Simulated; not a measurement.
**Ta: single-point calculation**

- system: Ta (slab, 12 atoms in the cell)
- method: DFT PBE+D3(BJ), scalar-relativistic, plane waves, PAW, no spin polarisation

The structure derives from an entry of the Crystallography Open Database. It belongs to a series of runs on one base structure; here: the slab at its places in the relaxed adsorbed structure. Figures and captions count atoms from 1; the log counts them from 0 in places.

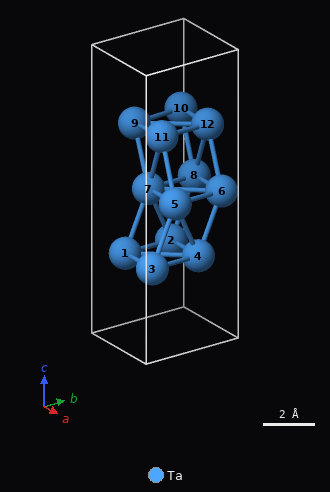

Figure 1. The input geometry (ball-and-stick view of the cell of the calculation, with the vacuum cut short, seen slightly off an axis; atoms are numbered from 1 in the order of the input).

The input
```yaml
crystal:
  lattice:
    - [5.9136804088, 0.0, 0.0]
    - [-2.9568402044, 5.1213974639, 0.0]
    - [0.0, 0.0, 25.2833998345]
  atoms:
    - { symbol: Ta, position: [0.3333333333, 0.1666666667, 0.3164131427] }
    - { symbol: Ta, position: [0.3333333333, 0.6666666667, 0.3164131427] }
    - { symbol: Ta, position: [0.8333333333, 0.1666666667, 0.3164131427] }
    - { symbol: Ta, position: [0.8333333333, 0.6666666667, 0.3164131427] }
    - { symbol: Ta, position: [0.8327476788, 0.4158723056, 0.4107474511] }
    - { symbol: Ta, position: [0.8346581196, 0.9169945411, 0.4109241087] }
    - { symbol: Ta, position: [0.3342332252, 0.4180193881, 0.4107785746] }
    - { symbol: Ta, position: [0.3325129235, 0.9168733497, 0.4108655688] }
    - { symbol: Ta, position: [0.081233535, 0.415843752, 0.5043673034] }
    - { symbol: Ta, position: [0.0841924145, -0.0808033982, 0.5073345571] }
    - { symbol: Ta, position: [0.5838425679, 0.4171874937, 0.5077490687] }
    - { symbol: Ta, position: [0.5822553446, -0.0846389056, 0.5066388832] }
basis:
  ecutwfc: 420
kpoints:
  mp_grid: { grid: [4, 4, 1] }
hamiltonian:
  xc: pbe
  dispersion: d3bj
scf:
  occupations: { method: gaussian, width: 0.1 }
output:
  forces: true
  eigenvalues: true
  write_density: true
  volumetric_format: npy
efield:
  axis: 3
  dipole_correction: true
  ramp_width: 0.04
```

Machine: 4 threads of Arm Neoverse V1, 24 GiB of memory available, shared host.

Run as:
```bash
dft run input.yaml --threads 4 --pin off --max-ram 10240MiB --backend cpu --events-out ev --progress --plain --runs-dir out
```

Output
```
Engine: dft, aarch64-unknown-linux-gnu
Pseudopotentials: kind: paw
Pseudopotential: Ta, paw, valence charge 13, recommended cutoff 420 eV (normal), Ta.paw
Functional definition: PBE
  parameter kappa = 0.804
  parameter beta = 0.06672455060314922
  exchange = pbe_x(kappa = kappa, mu = beta*pi^2/3)
  correlation = pbe_c(beta = beta)
Crystal: 12 atoms, lattice volume = 765.741 Å³
Basis set: ecut = 420 eV, 14929 PW (Γ), exchange–correlation on 80×80×360 points (8 copies of the dense FFT grid, shifted against one another)
Bands: 94, of which v1, the nominal top of the filled ones, is band 78 counted from 1 (77 counted from 0)
Symmetry: 1 space group operations
Space group: P1 (ITA 1), of the structure as read, at distance tolerance 9.1e-5 Å
k-points: 10 of 16 (time reversal used)
Non-local potential: Ta, projectors of the file, l = 0: 3, l = 1: 2, l = 2: 2, l = 3: 1
PAW form: soft (Blöchl's): semilocal exchange-correlation on the pseudo side does not see the compensation charge
PAW one-centre angular grid: Ta, 590 points (default); XC on 64 Gauss nodes
Initial density: superposition of atomic densities (neutral atoms: chi_scale 0, normalization atom), corrected by the library's trained network
Initial wavefunctions: pseudopotential atomic-orbital guess
Functional: x = pbe(κ = 0.804, μ = 0.2195149727645171), c = pbe(β = 0.06672455060314922)
SCF iter   1: F=—  HF=-119182.407288 eV  |F-HF|=—  |Δ(HF+E_count)|=         —  Δρ=3.38e-3  dr2=1.89e-1  ethr=1.77e-3  p=0.000 e·Å  D=1.52e-5 V/Å  ΔV_dip=-0.00 eV  dr2_dipole=8.38e-3  V_vac-E_F(+/−)=4.80/4.80 eV  ⟨swp⟩=10.2  Hψ=4716  notcnv=0
efield: sawtooth ramp at fractional position 0.8921 (placed from the atoms, in the widest stretch of the axis that holds none; the zero of the levels goes with the place), width 0.0400; the density the first Hamiltonian is built on has a dipole p = 0.000 e·Å; the dipole correction subtracts the counter field D = 1.52e-5 V/Å, which shifts the + side's vacuum level by -0.00 eV against the − side's; the planar-averaged density in the ramp window peaks in size at 8.8e-6 e/Å³
preconditioner: auto → LDOS  [metal: Δε(μ)=0.031 eV  Ē_g=3.415 eV  σ=0.100 eV  W_gap=0.17  n_scr=94 (ndim 8)  ℏωp=10.4 eV  f_vac=0.629  D(μ)=15.27/eV (n_scr^D=80)  β→1.0]
SCF iter   2: F=—  HF=-119182.407116 eV  |F-HF|=—  |Δ(HF+E_count)|=   1.72e-4  Δρ=1.17e-3  dr2=3.34e-2  ethr=1.21e-4  p=-0.003 e·Å  D=-6.40e-4 V/Å  ΔV_dip=0.02 eV  dr2_dipole=6.79e-6  V_vac-E_F(+/−)=4.74/4.72 eV  ⟨swp⟩=2.0  Hψ=1232  notcnv=0  defer=4
SCF iter   3: F=—  HF=-119182.405570 eV  |F-HF|=—  |Δ(HF+E_count)|=   1.55e-3  Δρ=2.82e-4  dr2=2.34e-3  ethr=2.14e-5  p=-0.003 e·Å  D=-6.22e-4 V/Å  ΔV_dip=0.02 eV  dr2_dipole=2.32e-5  V_vac-E_F(+/−)=4.75/4.73 eV  ⟨swp⟩=2.0  Hψ=1146  notcnv=0  defer=4
SCF iter   4: F=—  HF=-119182.405854 eV  |F-HF|=—  |Δ(HF+E_count)|=   2.83e-4  Δρ=1.06e-4  dr2=2.16e-4  ethr=1.50e-6  p=-0.002 e·Å  D=-5.14e-4 V/Å  ΔV_dip=0.01 eV  dr2_dipole=5.53e-6  V_vac-E_F(+/−)=4.74/4.73 eV  ⟨swp⟩=2.0  Hψ=1167  notcnv=0  defer=4
SCF iter   5: F=—  HF=-119182.405875 eV  |F-HF|=—  |Δ(HF+E_count)|=   2.12e-5  Δρ=2.49e-5  dr2=1.21e-5  ethr=1.38e-7  p=-0.002 e·Å  D=-4.70e-4 V/Å  ΔV_dip=0.01 eV  dr2_dipole=1.97e-7  V_vac-E_F(+/−)=4.73/4.72 eV  ⟨swp⟩=2.1  Hψ=1198  notcnv=0  defer=4
SCF iter   6: F=—  HF=-119182.406085 eV  |F-HF|=—  |Δ(HF+E_count)|=   2.10e-4  Δρ=8.28e-6  dr2=1.72e-6  ethr=7.78e-9  p=-0.002 e·Å  D=-4.37e-4 V/Å  ΔV_dip=0.01 eV  dr2_dipole=4.00e-8  V_vac-E_F(+/−)=4.73/4.72 eV  ⟨swp⟩=3.4  Hψ=1881  notcnv=0  defer=4
SCF iter   7: F=—  HF=-119182.406085 eV  |F-HF|=—  |Δ(HF+E_count)|=   1.63e-7  Δρ=3.46e-6  dr2=2.51e-7  ethr=1.10e-9  p=-0.002 e·Å  D=-4.25e-4 V/Å  ΔV_dip=0.01 eV  dr2_dipole=9.15e-11  V_vac-E_F(+/−)=4.73/4.72 eV  ⟨swp⟩=2.6  Hψ=1676  notcnv=0  defer=4
SCF iter   8: F=-119182.406085 eV  HF=-119182.406085 eV  |F-HF|=2.15e-8  |Δ(HF+E_count)|=   9.22e-8  Δρ=9.40e-7  dr2=1.42e-8  ethr=6.41e-11  p=-0.002 e·Å  D=-4.20e-4 V/Å  ΔV_dip=0.01 eV  dr2_dipole=8.39e-11  V_vac-E_F(+/−)=4.73/4.72 eV  ⟨swp⟩=15.4  Hψ=4595  notcnv=0
SCF 1 converged in 8 iterations: F = -119182.406085 eV  dr2 = 1.42e-8
  greatest PAW one-centre occupation: 0.999 electrons in one spin orbital (limit 2), on the Ta atom at site 8 (counted from 0), in its partial waves of l = 0
SCF converged after 8 iterations
Free energy (F): -119182.406085 eV
Harris-Foulkes:  -119182.406085 eV  (|F-HF|=2.15e-8)
Internal energy: -119182.332124 eV  (E = F + TS)
E sigma→0 (E₀):  -119182.369104 eV
Entropy (-TS):   -0.073961 eV (-6.163 meV/atom)
Fermi energy:    2.113160 eV
Dipole field:    D = -0.000426 V/Å  (p = -0.001802 e·Å, saw-weighted, corrected)
Work function:   Φ+ = 4.7296 eV   Φ− = 4.7188 eV
Levels:          The Fermi level and band energies are counted from a zero that moves with the ramp; work functions are not
--- Per-component energies (eV) ---
  E_band       = -3876.211018
  E_kinetic    = 4363.199695
  E_local      = -167572.240872  (includes V_loc(G=0)·N_el)
  E_nonlocal   = 177.631359
  E_hartree    = 81466.102464
  E_xc         = -2605.814501
  E_vxc        = -2427.546318  (∫ρ·V_xc dr)
  E_paw        = -100755.707534  (= ΣΔE_a)
  E_vpaw       = -1349.436281  (= ΣTr[D̂ρ^β])
  E_aug_tail   = 0.001824  (compensation charges beyond the density's cutoff)
  E_efield     = 0.000000  (sawtooth field / dipole correction)
  E_vefield    = -0.001387  (∫n·V_field dr)
  E_ewald      = 65749.528351
  E_disp       = -5.032909  (pairwise vdW)
  E_smearing   = -0.073961  (= −TS)
  E_closure    = -0.000000  (closes the sum)
  Σ components = -119182.406085   (vs F -119182.406085, Δ=0.00e0)
--- Forces (eV/Å), atoms counted from 1 ---
  atom   1  Ta    -0.00485930    -0.01904431     0.10848836
  atom   2  Ta    -0.00850807     0.02099250     0.06485739
  atom   3  Ta     0.01966874    -0.02312322     0.06452005
  atom   4  Ta    -0.00388876     0.02883339     0.10465870
  atom   5  Ta    -0.11455029     0.03935780     0.14406822
  atom   6  Ta    -0.08165438     0.01426401     0.22467724
  atom   7  Ta     0.09717069    -0.05305813     0.18102589
  atom   8  Ta     0.05760836    -0.01059716     0.24297648
  atom   9  Ta     0.06482844     0.04518677     0.29987459
  atom  10  Ta     0.01277086    -0.08528677    -0.51011030
  atom  11  Ta    -0.03166528     0.00225433    -0.60711883
  atom  12  Ta    -0.00692092     0.04022048    -0.31786775
  max |Σ_I F_I| component: 5.00e-5 eV/Å
--- Band table (eV; the first three rows and the last of 10) ---
  k-point 0: bands = ["-65.5860", "-65.5535", "-65.5319", "-65.5109", "-65.4880", "-65.4836", "-65.4826", "-65.4592", "-65.3173", "-65.2627", "-65.2555", "-65.2499", "-32.5501", "-32.5425", "-32.5281", "-32.5273", "-32.4737", "-32.4698", "-32.4594", "-32.4387", "-32.3505", "-32.3292", "-32.2224", "-32.2143", "-32.2064", "-32.1096", "-31.9757", "-31.9541", "-31.8678", "-31.8511", "-31.8452", "-31.8449", "-31.7927", "-31.7833", "-31.7825", "-31.6698", "-31.6440", "-31.6148", "-31.6028", "-31.5817", "-31.5764", "-31.5747", "-31.5727", "-31.5583", "-31.5541", "-31.5479", "-31.4090", "-31.3765", "-5.3738", "-3.8124", "-2.7181", "-2.0527", "-2.0503", "-1.9913", "-1.8393", "-1.7582", "-1.7468", "-1.3704", "-1.3343", "-1.2607", "-0.8322", "-0.8091", "-0.0451", "0.1464", "0.3041", "0.3135", "0.5423", "1.0825", "1.0996", "1.2009", "1.4925", "1.7798", "1.8336", "2.5809", "2.6927", "2.7724", "2.9184", "2.9705", "2.9742", "2.9997", "3.0163", "3.0690", "3.2871", "3.3435", "3.4719", "3.5768", "3.6680", "3.7665", "3.7845", "3.9999", "4.0962", "4.6445", "4.7428", "4.9697"]
  k-point 1: bands = ["-65.5780", "-65.5435", "-65.5374", "-65.5110", "-65.4939", "-65.4867", "-65.4839", "-65.4613", "-65.3087", "-65.2641", "-65.2623", "-65.2504", "-32.5090", "-32.4930", "-32.4774", "-32.4456", "-32.4224", "-32.3996", "-32.3739", "-32.3664", "-32.2862", "-32.2715", "-32.2121", "-32.2078", "-32.1968", "-32.1281", "-31.9588", "-31.9398", "-31.9269", "-31.9104", "-31.8635", "-31.8504", "-31.8370", "-31.8201", "-31.7927", "-31.7495", "-31.7045", "-31.6860", "-31.6686", "-31.6387", "-31.6090", "-31.6068", "-31.5678", "-31.5566", "-31.5456", "-31.5317", "-31.5130", "-31.4135", "-4.8293", "-3.2690", "-2.3411", "-2.1596", "-1.6752", "-1.6655", "-1.6557", "-1.4448", "-1.3789", "-1.1391", "-0.8418", "-0.7119", "-0.4985", "-0.4603", "0.1595", "0.4334", "0.4855", "0.5089", "0.7058", "0.9662", "1.0312", "1.1276", "1.4145", "1.4715", "1.6542", "2.0222", "2.1325", "2.3200", "2.3870", "2.4665", "2.5168", "2.5341", "2.5704", "2.8380", "2.9324", "3.1292", "3.2422", "3.3905", "3.4356", "3.4523", "3.5327", "3.6850", "4.0407", "4.1699", "4.3867", "4.4940"]
  k-point 2: bands = ["-65.5650", "-65.5486", "-65.5187", "-65.5185", "-65.5110", "-65.4854", "-65.4854", "-65.4634", "-65.2925", "-65.2801", "-65.2623", "-65.2507", "-32.4372", "-32.4310", "-32.4231", "-32.4193", "-32.3392", "-32.3366", "-32.2604", "-32.2587", "-32.2054", "-32.2040", "-32.1730", "-32.1703", "-32.0704", "-32.0702", "-32.0178", "-32.0130", "-32.0119", "-32.0083", "-31.9434", "-31.9200", "-31.8767", "-31.8574", "-31.8000", "-31.7951", "-31.7554", "-31.7528", "-31.7389", "-31.7345", "-31.6658", "-31.6651", "-31.5871", "-31.5737", "-31.5509", "-31.5313", "-31.4871", "-31.4744", "-3.5000", "-3.4919", "-2.0986", "-2.0938", "-1.1957", "-1.1918", "-1.0873", "-1.0867", "-0.8991", "-0.8913", "0.0086", "0.0260", "0.3890", "0.3982", "0.4272", "0.4482", "0.4841", "0.4880", "0.9042", "0.9135", "0.9393", "0.9477", "1.1189", "1.1200", "1.4077", "1.4187", "1.5077", "1.5100", "1.6788", "1.6935", "1.8254", "1.8673", "1.8930", "1.9099", "2.7036", "2.7535", "2.7851", "2.7943", "3.5306", "3.5318", "3.7161", "3.7563", "3.9497", "3.9532", "4.5042", "4.5441"]
  k-point 9: bands = ["-65.5695", "-65.5291", "-65.5274", "-65.5199", "-65.5171", "-65.4869", "-65.4841", "-65.4622", "-65.2898", "-65.2876", "-65.2558", "-65.2523", "-32.4106", "-32.4017", "-32.3714", "-32.3704", "-32.2966", "-32.2801", "-32.2596", "-32.2583", "-32.2540", "-32.2458", "-32.2361", "-32.2275", "-32.0815", "-32.0698", "-32.0444", "-32.0342", "-32.0230", "-32.0190", "-32.0017", "-31.9955", "-31.9085", "-31.9008", "-31.7650", "-31.7517", "-31.7190", "-31.7150", "-31.7100", "-31.6963", "-31.6679", "-31.6555", "-31.5603", "-31.5583", "-31.5361", "-31.5267", "-31.5105", "-31.4966", "-3.4766", "-3.4700", "-2.1123", "-2.1081", "-1.1837", "-1.1703", "-0.9893", "-0.9644", "-0.8382", "-0.8036", "0.0325", "0.0813", "0.2489", "0.3085", "0.5986", "0.6206", "0.6300", "0.6496", "0.8215", "0.8355", "1.0002", "1.0210", "1.1079", "1.1197", "1.3800", "1.4206", "1.4355", "1.4388", "1.4827", "1.5044", "1.5543", "1.5613", "1.7086", "1.7254", "2.4331", "2.5186", "2.5709", "2.6350", "3.6346", "3.7214", "3.9986", "4.0189", "4.0370", "4.1281", "4.2013", "4.2303"]
```

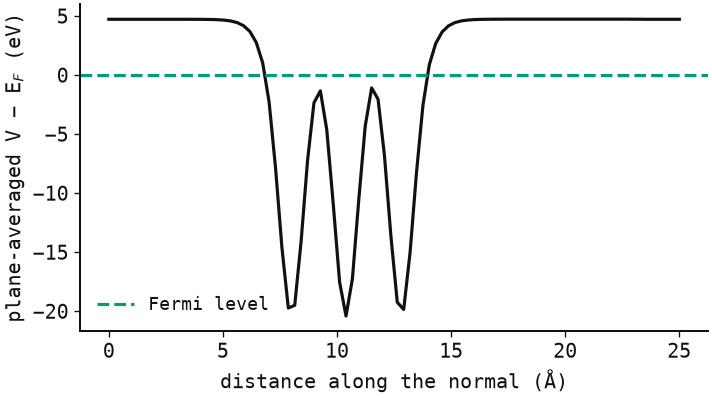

Figure 2. Plane average of the electrostatic potential energy of an electron across the cell, from the Fermi level. The vacuum level lies 4.73 eV above the Fermi level.

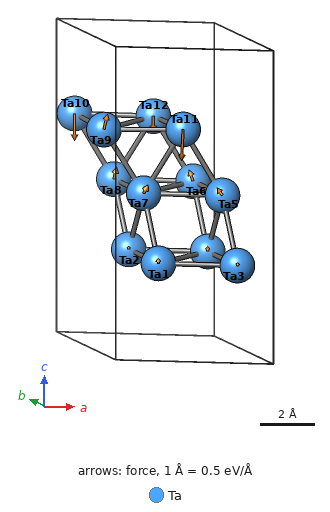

Figure 3. Forces on the atoms as orange arrows (ball-and-stick view of the cell of the calculation, with the vacuum cut short, seen slightly off an axis; atoms are numbered from 1 in the order of the input). The largest act on Ta11 (0.61 eV/Å); Ta10 (0.52 eV/Å); Ta12 (0.32 eV/Å); Ta9 (0.31 eV/Å), among others. The geometry is not a stationary point of this energy.

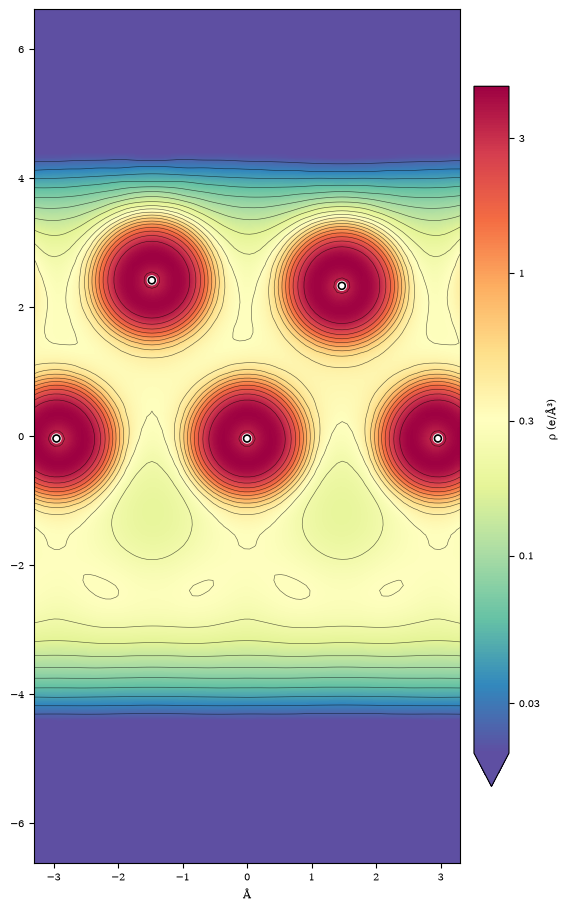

Figure 4. Valence pseudo-density on the (010) plane of the calculation cell, a cut from vacuum to vacuum. Circles mark the nuclei in the plane (Ta). Atoms in the plane: Ta. Ta–Ta (2.79 Å): the density is about 0.36 e/Å³ at the midpoint. Ta–Ta (2.86 Å): ρ is about 0.32 e/Å³ halfway. Ta–Ta (2.95 Å): ρ at the midpoint is about 0.27 e/Å³. The density dies away to nearly zero in the vacuum. Core electrons are frozen (PAW), so the fields are smoothed inside the atomic spheres.

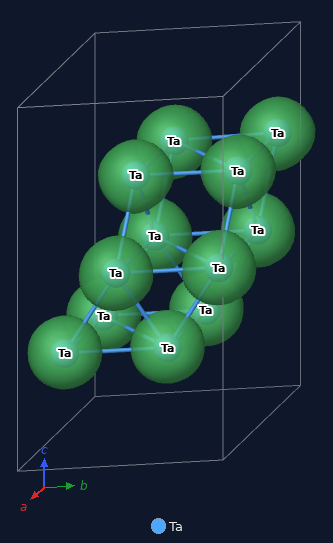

Figure 5. Isosurface of the valence pseudo-density at 0.5 e/Å³ (green), seen at an oblique angle. Sticks mark near contacts. At this value the density breaks into separate islands; it holds about 70 % of the electrons treated as valence (semicore included). It is pinched off along the Ta–Ta (2.79 Å), Ta–Ta (2.84 Å) and Ta–Ta (2.94 Å) contacts. On the grid the lowest density along these lines, outside the cores, is 0.36 e/Å³ (Ta–Ta, 2.79 Å), 0.33 e/Å³ (Ta–Ta, 2.84 Å) and 0.28 e/Å³ (Ta–Ta, 2.94 Å).

Summary

```json
{"quantity": "outcome", "value": "converged"}
{"quantity": "electrons treated", "value": "156"}
{"quantity": "free energy", "value": "−119182.4061 eV"}
{"quantity": "work function, top face", "value": "4.73 eV"}
{"quantity": "work function, bottom face", "value": "4.72 eV"}
{"quantity": "Fermi energy", "value": "2.113 eV"}
{"quantity": "gap on the k-point mesh", "value": "none (metallic)"}
{"quantity": "work function (upper face)", "value": "4.73 eV"}
{"quantity": "largest force (length of the vector)", "value": "0.608 eV/Å"}
{"quantity": "wall time", "value": "16 s (CPU time 63 s)"}
{"quantity": "peak memory", "value": "1.7 GiB"}
```

Spin–orbit coupling is left out, which matters for Ta.
